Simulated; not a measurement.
# Starting-point dependence of the GW gap of Bi2Te3 (Tellurobismuthite)

How much of the starting functional survives in the G0W0 gap of Bi2Te3 (Tellurobismuthite)?

Main program and level: unnamed code; G0W0 on several functionals, plane waves, PAW.

## 1. Starting point

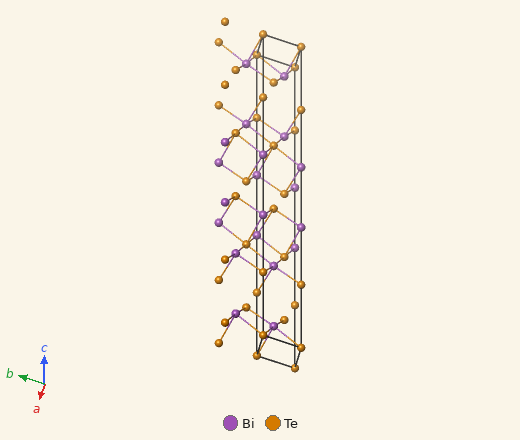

Start, viewed from a free direction; bismuth purple, tellurium orange. 1×2×1 cells are drawn. This picture shows the conventional cell, with its axes. Bonds to atoms that aren't drawn are left out. Some periodic images of atoms are drawn too.

The cell and positions come from the Crystallography Open Database and are kept as given unless a step says otherwise. Spin-orbit coupling is left out unless a step names it. The default PAW set here is soft_2. Its files were made with PBE.

## 2. G0W0 on PBE

Now the one-shot GW correction: screening in the RPA, then the self-energy of the levels asked for.

This step: G0W0 on PBE, plane waves, PAW.

Contents of input.yaml:

```yaml
crystal:
  lattice:
    - [2.193, 1.2661291403, 10.1656666667]
    - [-2.193, 1.2661291403, 10.1656666667]
    - [0.0, -2.5322582807, 10.1656666667]
  atoms:
    - { symbol: Bi, position: [0.4, 0.4, 0.4] }
    - { symbol: Bi, position: [0.6, 0.6, 0.6] }
    - { symbol: Te, position: [0.0, 0.0, 0.0] }
    - { symbol: Te, position: [0.2095, 0.2095, 0.2095] }
    - { symbol: Te, position: [0.7905, 0.7905, 0.7905] }
kpoints:
  mp_grid: { grid: [4, 4, 4] }
hamiltonian:
  xc: pbe
scf:
  occupations: { method: fixed }
gw:
  n_empty_bands: 928
  ecut_chi: 180.0
  qp_bands: [v2, c2]
  qp_kpoints: band_edges
  screening: { model: contour_deformation }
```

The run is started by

```console
$ dft run input.yaml --threads 3 --pin off --max-ram 64512MiB --backend cuda --events-out ev --progress --plain --runs-dir out --devices 1 --max-vram 24GiB  # rebuilt from the run's record
```

Numbers of over 12 decimals in the logs are rounded to 6 here.

The log of the run:

```text
GPUs: using 1 of 1 available (devices: 1).
Engine: dft, x86_64-unknown-linux-gnu
Pseudopotentials: kind: paw
Pseudopotential: Bi, paw, valence charge 15, recommended cutoff 420 eV (normal), Bi.paw
Pseudopotential: Te, paw, valence charge 16, recommended cutoff 420 eV (normal), Te.paw
Functional definition: PBE
  parameter kappa = 0.804
  parameter beta = 0.066725
  exchange = pbe_x(kappa = kappa, mu = beta*pi^2/3)
  correlation = pbe_c(beta = beta)
device memory: the entry about to start is reckoned to put 4.8 GiB on a device that reports 73.8 GiB free (of which the cap on the GPU budget leaves the run 24.0 GiB)
GPU FFT provider: cuFFT
GPU libraries: cuBLAS 13.8.2, cuFFT 12.4.0, cuSOLVER 12.3.4
Crystal: 5 atoms, lattice volume = 169.357 Å³
Basis set: ecut = 420 eV, 3345 PW (Γ)
Bands: 47, of which v1, the nominal top of the filled ones, is band 39 counted from 1 (38 counted from 0)
Symmetry: 12 space group operations
Space group: R-3m (ITA 166), of the structure as read, at distance tolerance 5.5e-5 Å
k-points: 13 of 64
Non-local potential: Bi, projectors of the file, l = 0: 2, l = 1: 2, l = 2: 2, l = 3: 2
Non-local potential: Te, projectors of the file, l = 0: 2, l = 1: 2, l = 2: 2, l = 3: 2
PAW form: soft (Blöchl's): semilocal exchange-correlation on the pseudo side does not see the compensation charge
PAW one-centre angular grid: Bi, 590 points (default); XC on 64 Gauss nodes
PAW one-centre angular grid: Te, 590 points (default); XC on 64 Gauss nodes
Initial density: superposition of atomic densities (neutral atoms: chi_scale 0, normalization atom), corrected by the library's trained network
Initial wavefunctions: pseudopotential atomic-orbital guess
GPU buffer pool allocated for 373248 grid points (all kernels)
GPU transforms: local potential and band sums: pruned to the plane-wave sphere, on 72×72×72
Functional: x = pbe(κ = 0.804, μ = 0.219515), c = pbe(β = 0.066725)
SCF iter   1: F=—  HF=-45734.113925 eV  |F-HF|=—  |Δ(HF+E_count)|=         —  Δρ=1.01e-3  dr2=2.67e-3  ethr=1.77e-3  ⟨swp⟩=5.2  Hψ=2030  notcnv=0  defer=71
preconditioner: auto → Resta (q_TF=auto, 2.398 Å⁻¹)  ε∞=4.2  [insulator: Δε(μ)=0.295 eV  Ē_g=8.431 eV  n_scr=42 (ndim 8)  ℏωp=15.1 eV  f_vac=0.015  ε∞_Penn≈4.2]
SCF iter   2: F=—  HF=-45734.110771 eV  |F-HF|=—  |Δ(HF+E_count)|=   3.15e-3  Δρ=5.24e-4  dr2=5.06e-4  ethr=3.43e-6  ⟨swp⟩=2.9  Hψ=1308  notcnv=0  defer=76
SCF iter   3: F=—  HF=-45734.110949 eV  |F-HF|=—  |Δ(HF+E_count)|=   1.78e-4  Δρ=2.10e-4  dr2=7.17e-5  ethr=6.48e-7  ⟨swp⟩=2.0  Hψ=920  notcnv=0  defer=75
SCF iter   4: F=—  HF=-45734.111007 eV  |F-HF|=—  |Δ(HF+E_count)|=   5.82e-5  Δρ=7.22e-5  dr2=1.24e-5  ethr=9.20e-8  ⟨swp⟩=2.0  Hψ=769  notcnv=0  defer=62
SCF iter   5: F=—  HF=-45734.111013 eV  |F-HF|=—  |Δ(HF+E_count)|=   6.42e-6  Δρ=3.33e-5  dr2=8.34e-6  ethr=1.59e-8  ⟨swp⟩=2.0  Hψ=769  notcnv=0  defer=70
SCF iter   6: F=—  HF=-45734.111013 eV  |F-HF|=—  |Δ(HF+E_count)|=   2.07e-7  Δρ=9.86e-6  dr2=1.72e-7  ethr=1.07e-8  ⟨swp⟩=2.0  Hψ=644  notcnv=0  defer=71
SCF iter   7: F=-45734.111013 eV  HF=-45734.111013 eV  |F-HF|=1.02e-10  |Δ(HF+E_count)|=   2.63e-7  Δρ=2.79e-6  dr2=1.35e-8  ethr=1.28e-10  ⟨swp⟩=11.3  Hψ=2739  notcnv=0
SCF 1 converged in 7 iterations: F = -45734.111013 eV  dr2 = 1.35e-8
  greatest PAW one-centre occupation: 0.998 electrons in one spin orbital (limit 2), on the Te atom at site 4 (counted from 0), in its partial waves of l = 2
device memory: the entry about to start is reckoned to put 5.8 GiB (of the 5.9 GiB reckoned in all, the device holds 0.1 GiB already) on a device that reports 70.8 GiB free (of which the cap on the GPU budget leaves the run 24.0 GiB)
NSCF: frozen V_eff on 13 k-points
the band table was solved once the SCF had ended and its energy, with any forces and stress, was formed, with the checks that follow a solve (2522 applications of the Hamiltonian). They found nothing against the state; the energy, forces and stress were not computed again (output.eigenvalues in the input reference)
device memory: the entry about to start is reckoned to put 7.2 GiB on a device that reports 67.3 GiB free (of which the cap on the GPU budget leaves the run 24.0 GiB)
NSCF: frozen V_eff on 13 k-points
G₀W₀ screening: q 1/13
[... further progress lines ...]
device memory: the entry about to start is reckoned to put 1.4 GiB on a device that reports 65.5 GiB free (of which the cap on the GPU budget leaves the run 24.0 GiB)
NSCF: frozen V_eff on 1 k-points
device memory: the entry about to start is reckoned to put 1.4 GiB on a device that reports 65.5 GiB free (of which the cap on the GPU budget leaves the run 24.0 GiB)
NSCF: frozen V_eff on 1 k-points
device memory: the entry about to start is reckoned to put 1.4 GiB on a device that reports 65.5 GiB free (of which the cap on the GPU budget leaves the run 24.0 GiB)
NSCF: frozen V_eff on 1 k-points
SCF converged after 7 iterations
Free energy (F): -45734.111013 eV
Harris-Foulkes:  -45734.111013 eV  (|F-HF|=1.02e-10)
Internal energy: -45734.111013 eV  (E = F + TS)
E sigma→0 (E₀):  -45734.111013 eV
Fermi energy:    9.314846 eV
--- Per-component energies (eV) ---
  E_band       = -991.294221
  E_kinetic    = 1144.303925
  E_local      = -6864.172671  (includes V_loc(G=0)·N_el)
  E_nonlocal   = 191.572954
  E_hartree    = 3425.134528
  E_xc         = -676.467751
  E_vxc        = -601.883998  (∫ρ·V_xc dr)
  E_paw        = -35312.456866  (= ΣΔE_a)
  E_vpaw       = -1711.382687  (= ΣTr[D̂ρ^β])
  E_aug_tail   = -0.001460  (compensation charges beyond the density's cutoff)
  E_ewald      = -7642.023672
  E_smearing   = -0.000000  (= −TS)
  E_closure    = 0.000000  (closes the sum)
  Σ components = -45734.111013   (vs F -45734.111013, Δ=0.00e0)
--- Band table (eV; the first three rows and the last of 13) ---
  k-point 0: bands = [... 35 lower, 7.6072, 8.4498, 8.4498, 9.3148, 9.6120, 9.9675, 9.9675, 11.2870, ... 4 higher]
  k-point 1: bands = [... 35 lower, 7.2935, 8.3348, 8.4376, 8.7001, 10.3347, 10.7445, 10.7789, 11.8306, ... 4 higher]
  k-point 2: bands = [... 35 lower, 6.4065, 6.9024, 8.4003, 8.8063, 9.8946, 10.3731, 12.0634, 12.1010, ... 4 higher]
  k-point 12: bands = [... 35 lower, 7.9025, 8.1598, 8.1598, 8.8749, 10.1603, 10.4495, 10.4495, 10.9607, ... 4 higher]
--- G₀W₀: contour deformation, 8 samples at zero and on the imaginary axis and 1 off it, 64 q-points, 928 empty bands' worth ---
  eigenvalues of the whole cell's RPA ε∞ on this k-mesh (on a slab, of 1 + 4πα/V) = 47.3883, 47.3883, 54.4016; static W/v taken at q = 0 is 0.022304
  bands read: the sum over 967 bands ends inside a degenerate multiplet in 1 slot, whose members it reads at an even weight; the widest, k=12: bands 967 to 968 (counted from 1) at 1/2 each
  gw.qp_kpoints: band_edges: 8 of 13 stored k-points solved, in 1 pass; an edge of the gap read off the rows below is read off those points alone
    valence top: of the k-points left out ik 1 came nearest to being solved in a further pass, in band 39 (counted from 1, as in the quasiparticle table): it holds the edge there only if its correction is more favourable than any solved in that band by at least 0.576 eV; those differ by 0.093 eV
    conduction bottom: of the k-points left out ik 1 came nearest to being solved in a further pass, in band 40 (counted from 1, as in the quasiparticle table): it holds the edge there only if its correction is more favourable than any solved in that band by at least 0.689 eV; those differ by 0.061 eV
    ik  band        ε_KS         Σx   Σc(E_QP)       V_xc       Z   E_QP_lin       E_QP  E_QP is
     0    38      8.4498   -15.3293     0.9656   -13.8783  0.7385     7.9525     7.9644  root
     0    39      9.3148   -14.6093    -0.1622   -14.3399  0.7520     8.8758     8.8833  root
     0    40      9.6120   -10.0424    -3.0122   -12.8399  0.7699     9.3975     9.3973  root
     0    41      9.9675   -10.0316    -3.0734   -12.8830  0.7585     9.7459     9.7454  root
     2    38      8.4003   -15.2981     0.9608   -13.8473  0.7382     7.8996     7.9103  root
     2    39      8.8063   -14.7723     0.2716   -14.0409  0.7490     8.3378     8.3464  root
     2    40      9.8946    -9.8159    -3.1217   -12.7273  0.7683     9.6846     9.6843  root
     2    41     10.3731    -9.9764    -3.1526   -12.9172  0.7566    10.1620    10.1613  root
     5    38      7.5378   -14.3934     1.0862   -12.8380  0.7303     7.0583     7.0687  root
     5    39      8.8376   -15.2386     0.4740   -14.2995  0.7476     8.3636     8.3725  root
     5    40     10.4650   -10.2117    -3.3038   -13.3286  0.7581    10.2785    10.2782  root
     5    41     11.6061   -10.7247    -3.7361   -14.2691  0.7367    11.4158    11.4144  root
     6    38      7.7669   -15.1143     1.4111   -13.2243  0.7152     7.2850     7.2880  root
     6    39      8.3572   -14.8921     0.6745   -13.7322  0.7427     7.8616     7.8719  root
     6    40     10.1708    -9.5247    -3.0922   -12.3918  0.7667     9.9459     9.9457  root
     6    41     10.8363    -9.1620    -3.6185   -12.5481  0.7476    10.6048    10.6039  root
     7    38      8.3240   -15.2630     1.0286   -13.7551  0.7348     7.8331     7.8446  root
     7    39      9.0490   -14.2249    -0.1673   -13.9995  0.7526     8.6490     8.6562  root
     7    40      9.9222   -10.4819    -2.9830   -13.2168  0.7579     9.6748     9.6742  root
     7    41     10.1661   -10.1328    -3.1540   -13.0655  0.7527     9.9458     9.9449  root
     8    38      8.5427   -15.3730     0.9075   -13.9831  0.7403     8.0495     8.0603  root
     8    39      9.0360   -14.8756     0.1675   -14.2588  0.7509     8.5785     8.5867  root
     8    40      9.9891   -10.1436    -3.1803   -13.1225  0.7663     9.7880     9.7877  root
     8    41     10.4046   -10.1709    -3.2043   -13.1687  0.7544    10.1987    10.1981  root
    11    38      8.3857   -15.1129     0.7876   -13.8542  0.7396     7.9043     7.9147  root
    11    39      8.5816   -14.9679     0.4556   -14.0385  0.7473     8.0981     8.1078  root
    11    40     10.4636    -9.7587    -3.2776   -12.8345  0.7600    10.2622    10.2618  root
    11    41     10.4927    -9.8909    -3.2021   -12.8803  0.7602    10.2804    10.2800  root
    12    38      8.1598   -15.2913     1.1918   -13.6238  0.7278     7.6743     7.6842  root
    12    39      8.8749   -14.5522     0.1368   -14.0205  0.7475     8.4717     8.4800  root
    12    40     10.1603   -10.2181    -3.2523   -13.2340  0.7493     9.9247     9.9238  root
    12    41     10.4495   -10.2434    -3.3088   -13.3376  0.7443    10.2354    10.2350  root
```

The job ended after 88 s (1 × NVIDIA H100 80GB HBM3 (shared by 3 runs) with 3 threads of AMD EPYC 7R13 (Zen 3), shared host; peak memory 3.8 GiB).

Numbers from this step:

* bands summed: 967
* RPA ε∞ on this mesh (eigenvalues): 47.39, 47.39, 54.40
* plane waves in the screening matrix: 941
* q-points in the mesh: 64
* G0W0 gap on the mesh: 0.5140 eV
* k of the valence top: 0, 0, 0
* k of the conduction bottom: 0, 0, 0
* starting gap on the mesh: 0.2971 eV
* Z at the valence top: 0.7520
* Z at the conduction bottom: 0.7699
* least direct G0W0 gap on the computed points: 0.5140 eV

The gap on the mesh goes from 0.30 eV to 0.51 eV, a correction of +0.22 eV. Between the two edge states, bare exchange in place of the xc potential would open the gap by 3.07 eV, and correlation takes back 2.85 eV.

[end of part 1 of 2]

[Paths, hosts, dates, memory and timing lines, banners, echoed tables and standing remarks are left out of the program output.]

[Logs are printed without paths, hosts, clocks, repeated set-up lines and the standing remarks that a program may print on its own settings, such as how far it seeks lower states.]

[Runs of the session that timed out or met a known fault of the program may be left out.]

[Cells called generated may have been cut or substituted from an entry of the Crystallography Open Database or the Materials Project.]

[Hosts, paths, dates, database ids (printed as entryN), source tags and the programs' standing remarks are cut or masked in the printed files.]
